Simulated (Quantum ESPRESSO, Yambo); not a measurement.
# A GW chain in Yambo: CsI (Pm-3m), part 3 of 3

How does a plane-wave GW calculation on CsI (Pm-3m) run from the first input to the gap?

Quantum ESPRESSO 7.5 and Yambo 5.3.0; PBE and many-body steps on it, plane waves. Known limits of the many-body steps: not at the basis limit; no spin-orbit coupling.

So far. Step 3 (Bands along the symmetry lines): The gap is 3.887 eV, as in the run before at this level. Step 4 (Empty states on the mesh, 4×4×4 mesh, 82 bands): On this mesh the gap is 3.887 eV.

### Step 6. Screening and self-energy, 4×4×4 mesh, 82 bands, screening to 88.4 eV

Now the one-shot GW correction: screening in the RPA, then the self-energy of the levels asked for.

This step: G0W0 on PBE, plane waves, norm-conserving pseudopotentials.

Input file gw1.in:

```
HF_and_locXC
gw0
dyson
ppa
em1d
rim_cut
RandQpts= 1000000
RandGvec= 1 RL
EXXRLvcs= 76 Ry
VXCRLvcs= 304 Ry
Chimod= "HARTREE"
% BndsRnXp
 1 | 82 |
%
NGsBlkXp= 6.5 Ry
% LongDrXp
 1 | 1 | 1 |
%
% GbndRnge
 1 | 82 |
%
DysSolver= "n"
ExtendOut
PPAPntXp= 27.21138 eV
% QPkrange
 1 | 10 | 11 | 21 |
%
```

The run is started by

```console
$ OMP_NUM_THREADS=1 mpirun -n 4 yambo -F gw1.in -J gw1 -C gw1 > gw1.log
```

The program printed:

```text
 Yambo, version 5.3.0

 [02] CORE Variables Setup
 =========================

  [... cell, symmetries and grids as in the set-up ...]

  [02.05] Energies & Occupations
  ==============================

  [X] === General ===
  [X] Electronic Temperature                        :  0.000000  0.000000 [eV K]
  [X] Bosonic    Temperature                        :  0.000000  0.000000 [eV K]
  [X] Finite Temperature mode                       : no
  [X] El. density                                   :  0.35700E+24 [cm-3]
  [X] Fermi Level                                   :  4.500338 [eV]

  [X] === Gaps and Widths ===
  [X] Conduction Band Min                           :  3.887360 [eV]
  [X] Valence Band Max                              :  0.000000 [eV]
  [X] Filled Bands                                  :  17
  [X] Empty Bands                                   :   18   82
  [X] Direct Gap                                    :  3.972814 [eV]
  [X] Direct Gap localized at k                     :  1
  [X] Indirect Gap                                  :  3.887360 [eV]
  [X] Indirect Gap between kpts                     :   6   1
  [X] Last valence band width                       :  1.295029 [eV]
  [X] 1st conduction band width                     :  3.311567 [eV]

 [03] Transferred momenta grid and indexing
 ==========================================

 IBZ Q-points                                      :  10
 BZ  Q-points                                      :   64

 K/Q-points units:
 rlu = crystal or reduced units; cc = cartesian coordinates; iku = interal k-units

 Q [ 1]         [rlu]:  0.000000  0.000000  0.000000
 Q [ 2]         [rlu]:  0.000000  0.000000  0.250000
 Q [ 3]         [rlu]:  0.000000  0.000000 -0.500000
 Q [ 4]         [rlu]:  0.000000  0.250000  0.250000
 Q [ 5]         [rlu]:  0.000000  0.250000 -0.500000
 Q [ 6]         [rlu]:  0.000000 -0.500000 -0.500000
 Q [ 7]         [rlu]:  0.250000  0.250000  0.250000
 Q [ 8]         [rlu]:  0.250000  0.250000 -0.500000
 Q [ 9]         [rlu]:  0.250000 -0.500000 -0.500000
 Q [10]         [rlu]: -0.500000 -0.500000 -0.500000

 [04] Coloumb potential Random Integration (RIM)
 ===============================================

  [04.01] RIM initialization
  ==========================

  * Diagonal components only detected *

  8 x (sBL volume)        :  0.048244 [a.u.]
  sBZ random points       :  1000000
  Points outside the sBZ  :   7992674
  RL volume               :  0.385954 [a.u.]
  Integrated volume       :  0.386308 [a.u.]

  [04.02] RIM integrals
  =====================

  Gamma point sphere radius             :  0.066034 [a.u.]
  Points outside the sphere             :   799758
  [Int_sBZ(q=0) 1/q^2]*(Vol_sBZ)^(-1/3) =:  7.677921
                                 should be <:  7.795600

  Summary of Coulomb integrals for non-metallic bands |Q|[au] RIM/Bare

  Q [1] 0.100000E-4 0.984904 * Q [2] 0.182020 1.050352
  Q [4] 0.257415 1.048056 * Q [7] 0.315267 1.034451
  Q [3] 0.364040 1.019613 * Q [5] 0.407009 1.017752
  Q [8] 0.445856 1.015471 * Q [6] 0.514830 1.012155
  Q [9] 0.546059 1.010963 * Q [10] 0.630535 1.008585

 [05] Dipoles
 ============

  [05.01] Setup: observables and procedures
  =========================================

  [WARNING] [x,Vnl] slows the Dipoles computation. To neglect it rename the ns.kb_pp file

 [06] Dynamic Dielectric Matrix (PPA)
 ====================================

 [WR./gw1//ndb.pp]---------------------------------------------------------------
  Brillouin Zone Q/K grids (IBZ/BZ)                :   10   64   10   64
  RL vectors                                       :   8829 [WF]
  Coulomb cutoff potential                         : none
  Electronic Temperature                           :  0.000000 [K]
  Bosonic    Temperature                           :  0.000000 [K]
  PPA    diel. fun.  energies                      : Perdew, Burke & Ernzerhof(X)+Perdew, Burke & Ernzerhof(C)
  wavefunctions                                    : Perdew, Burke & Ernzerhof(X)+Perdew, Burke & Ernzerhof(C)
  Global Gauge                                     : length
  X matrix size                                    :  179
  X band range                                     :    1   82
  X e/h energy range                               : -1.000000 -1.000000 [eV]
  X Time ordering                                  : R
  X Hxc Kernel                                     : HARTREE
  X Drude frequency                                :  0.000000  0.000000
  X poles                                          :  100.0000 [o/o]
  RL vectors in the sum                            :   8829
  [r,Vnl] included                                 : yes
  Field direction                                  :  0.577350E-5  0.577350E-5  0.577350E-5
  BZ energy Double Grid                            : no
  BZ energy DbGd points                            : 0
  BZ Q point size factor                           : -1.000000
  X Optical Averaged directions                    : none

 [07] Local Exchange-Correlation + Non-Local Fock
 ================================================

 [VXC] Plane waves :   57555
 [EXS] Plane waves :   7153

 QP @ state[ 1 ] K range:   1  10
 QP @ state[ 1 ] b range:  11  21

 [xc] Functional : Perdew, Burke & Ernzerhof(X)+Perdew, Burke & Ernzerhof(C)
 [xc] LIBXC used to calculate xc functional
  PP Number of Atomic Species                      :  2
  NLCC RL compoments                               :   57555
  PP Number of Atomic Species                      :  2
  NLCC RL compoments                               :   57555

 [xc] E_xc :  -25.08192 [Ha]
      E_xc :  -50.16385 [Ry]

  Local XC kind (lXC) : Perdew, Burke & Ernzerhof(X)+Perdew, Burke & Ernzerhof(C)
  Non-Local XC kind (nlXC) : Hartree-Fock

  Corrections @ K [1] :  [eV]
 <11|nlXC|11> = -22.32792 -0.23631E-16 <11|lXC|11> = -15.34675 -0.18882E-15
 <12|nlXC|12> = -17.36316 -0.10462E-16 <12|lXC|12> = -12.98571 -0.23602E-15
 <13|nlXC|13> = -17.36313 -0.70705E-17 <13|lXC|13> = -12.98571  0.37604E-21
 <14|nlXC|14> = -17.36311  0.42938E-17 <14|lXC|14> = -12.98571 -0.94408E-16
 <15|nlXC|15> = -16.09351  0.77345E-17 <15|lXC|15> = -13.12568 -0.47053E-23
 <16|nlXC|16> = -16.09340 -0.79857E-17 <16|lXC|16> = -13.12568 -0.53942E-25
 <17|nlXC|17> = -16.09338  0.30456E-17 <17|lXC|17> = -13.12568  0.18882E-15
 <18|nlXC|18> = -3.927447 -0.43583E-18 <18|lXC|18> = -7.598704  0.51238E-22
 <19|nlXC|19> = -3.361523  0.18307E-18 <19|lXC|19> = -7.045201 -0.13493E-30
 <20|nlXC|20> = -3.361522 -0.15358E-17 <20|lXC|20> = -7.045201  0.12600E-32
[...]
Corrections @ K [2] :  [eV]
[...]
Corrections @ K [3] :  [eV]
[...]
Corrections @ K [4] :  [eV]
[...]
Corrections @ K [5] :  [eV]
[...]
[... 4 further k-points ...]
  Corrections @ K [10] :  [eV]
[...]
<17|nlXC|17> = -14.91294  0.28778E-17 <17|lXC|17> = -11.48322  0.47204E-16
 <18|nlXC|18> = -3.727689 -0.17299E-17 <18|lXC|18> = -7.816015  0.11916E-24
 <19|nlXC|19> = -3.727639 -0.32567E-18 <19|lXC|19> = -7.816014 -0.49048E-16
 <20|nlXC|20> = -3.727745 -0.16742E-17 <20|lXC|20> = -7.816014 -0.10031E-15
 <21|nlXC|21> = -5.721349  0.10256E-17 <21|lXC|21> = -10.54650  0.35403E-16

  [07.01] Hartree-Fock occupations report
  =======================================

  [Hartree-Fock] === General ===
  [Hartree-Fock] Electronic Temperature             :  0.000000  0.000000 [eV K]
  [Hartree-Fock] Bosonic    Temperature             :  0.000000  0.000000 [eV K]
  [Hartree-Fock] Finite Temperature mode            : no
  [Hartree-Fock] El. density                        :  0.35700E+24 [cm-3]
  [Hartree-Fock] Fermi Level                        :  4.500338 [eV]

  [Hartree-Fock] === Gaps and Widths ===
  [Hartree-Fock] Conduction Band Min                :  7.558618 [eV]
  [Hartree-Fock] Valence Band Max                   : -2.944765 [eV]
  [Hartree-Fock] Filled Bands                       :  17
  [Hartree-Fock] Empty Bands                        :   18   82
  [Hartree-Fock] Direct Gap                         :  10.61178 [eV]
  [Hartree-Fock] Direct Gap localized at k          :  1
  [Hartree-Fock] Indirect Gap                       :  10.50338 [eV]
  [Hartree-Fock] Indirect Gap between kpts          :   6   1
  [Hartree-Fock] Last valence band width            :  1.779980 [eV]
  [Hartree-Fock] 1st conduction band width          :  3.728635 [eV]

 [08] Dyson equation: Newton solver
 ==================================

  [08.01] G0W0 (W PPA)
  ====================

  [  GW  ] Bands range     :    1   82
  [GW/PPA] G damping       :  0.100000 [eV]

  QP @ state[ 1 ] K range:   1  10
  QP @ state[ 1 ] b range:  11  21

   Sc/G bands                                       :    1   82
   Sc/G damping                                     :  0.100000 ev
   Sc bands terminator                              : no
   Sx RL components                                 :   7153

   QP @ state[ 1 ] K range                          :   1  10
   QP @ state[ 1 ] b range                          :  11  21
   GF energies kind                                 : Perdew, Burke & Ernzerhof(X)+Perdew, Burke & Ernzerhof(C)
   GF WF`s kind                                     : Perdew, Burke & Ernzerhof(X)+Perdew, Burke & Ernzerhof(C)
   Xs energies kind                                 : Perdew, Burke & Ernzerhof(X)+Perdew, Burke & Ernzerhof(C)
   Xs WF`s kind                                     : Perdew, Burke & Ernzerhof(X)+Perdew, Burke & Ernzerhof(C)

 [11] Game Over & Game summary
```

Numbers from this step:

| Property | Result |
| --- | --- |
| G0W0 gap on the mesh | 5.520 eV |
| starting gap on the mesh | 3.887 eV |
| k of the valence top | 0, -0.5, -0.5 |
| k of the conduction bottom | 0, 0, 0 |
| least direct G0W0 gap on the computed points | 5.622 eV |
| Z at the valence top | 0.8214 |
| Z at the conduction bottom | 0.8581 |

The gap on the mesh goes from 3.89 eV to 5.52 eV, a correction of +1.63 eV.

Limits: finite bands, cutoff and mesh; no spin-orbit coupling. v1 is the top filled band, c1 the lowest empty one. The levels before and after the correction (eV, zero at the valence-band top of each column):

```csv
,conduction bottom,valence top
Kohn-Sham,3.89,0.00
G0W0,5.52,0.00
```

```csv
,level,energy (eV)
Kohn-Sham,Γ v3-v1,-0.085
Kohn-Sham,Γ c1,3.887
Kohn-Sham,Γ c2-c3,4.208
Kohn-Sham,(0 -0.5 -0.5) v3-v2,-0.852
Kohn-Sham,(0 -0.5 -0.5) v1,0.000
Kohn-Sham,(0 -0.5 -0.5) c1,4.270
Kohn-Sham,(0 -0.5 -0.5) c2,4.944
Kohn-Sham,(0 -0.5 -0.5) c3,6.131
G0W0,Γ v3-v1,-0.102
G0W0,Γ c1,5.520
G0W0,Γ c2-c3,5.902
G0W0,(0 -0.5 -0.5) v3-v2,-1.028
G0W0,(0 -0.5 -0.5) v1,0.000
G0W0,(0 -0.5 -0.5) c1,5.940
G0W0,(0 -0.5 -0.5) c2,6.778
G0W0,(0 -0.5 -0.5) c3,8.148
```

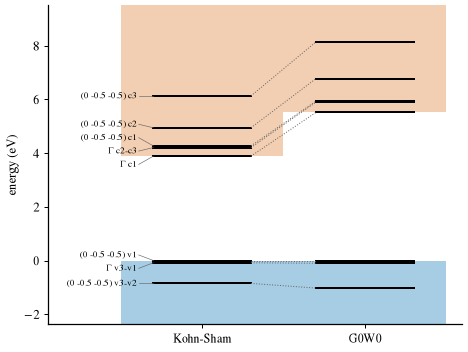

Levels before and after the correction. Shaded: valence and conduction bands.

### Step 7. Where the time went

Times are wall times on the hardware named with each run, good to a factor of about two.

```csv
step,time,memory (GiB)
ground state,6.2 s,0.35
bands along the symmetry lines,8.3 s,0.3
empty states on the mesh,16 s,0.44
```

### Step 8. What came out

```json
{
 "PBE gap": "3.89 eV, indirect",
 "G0W0 gap on the mesh": "5.52 eV",
 "GW settings": "4×4×4 mesh, 82 bands, screening to 88.4 eV, Godby-Needs plasmon pole",
 "known limits": "not at the basis limit; no spin-orbit coupling"
}
```

**Reading.** G0W0 moves the gap on the mesh from 3.89 eV to 5.52 eV (+1.63 eV), with Z of 0.82 and 0.86 at the edges. The dearest step here is «screening and self-energy». Bands and cutoff are finite, so the gap is not at the basis limit. The miss can reach some tenths of an eV and take either sign; the mesh is an error of its own. The many-body steps are scalar-relativistic: spin-orbit coupling is not in them.

[Paths, hosts, dates, memory and timing lines, banners, echoed tables and standing remarks are left out of the program output.]

[Logs are printed without paths, hosts, clocks, repeated set-up lines and the standing remarks that a program may print on its own settings, such as how far it seeks lower states.]

[Runs of the session that timed out or met a known fault of the program may be left out.]

[Hosts, paths, dates, database ids (printed as entryN), source tags and the programs' standing remarks are cut or masked in the printed files.]
